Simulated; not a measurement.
# A hop: V_F in SrClF

An F vacancy in SrClF (P4/nmm), in a supercell of 48 atoms with charge +1. A path for an F atom between two relaxed sites was found by the nudged elastic band method with five images, the highest of which climbs to the saddle (PBEsol). Points are images; the line only guides the eye.

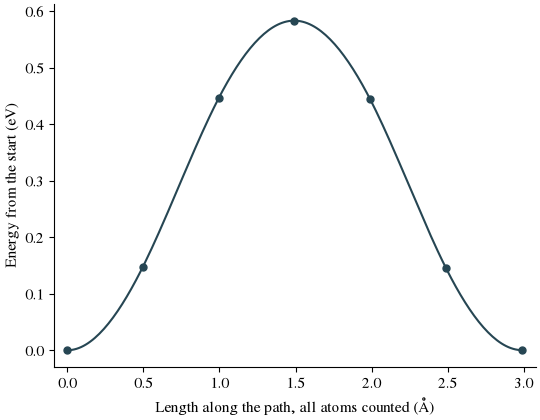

The barrier is 0.58 eV, the same both ways to within 0.01 eV. At the highest image the moving F atom is 2.27 Å from its nearest neighbour, a Sr atom, against 2.50 Å at the start. With an assumed attempt frequency of 10¹³ per second, that means about 1600 hops per second at 300 K. Charged cells stand in a uniform background. The host's structure is taken as given; whether SrClF has it at room conditions isn't tested.

Unless a measurement is named, the values are calculated.

The run (nudged elastic band, PBEsol, Sr16Cl16F15, 47 atoms, charge +1, k-mesh 1×1×1, cutoff 420 eV) took 2.3 min on 4 threads of Intel Xeon 6975P-C (Granite Rapids), shared host.
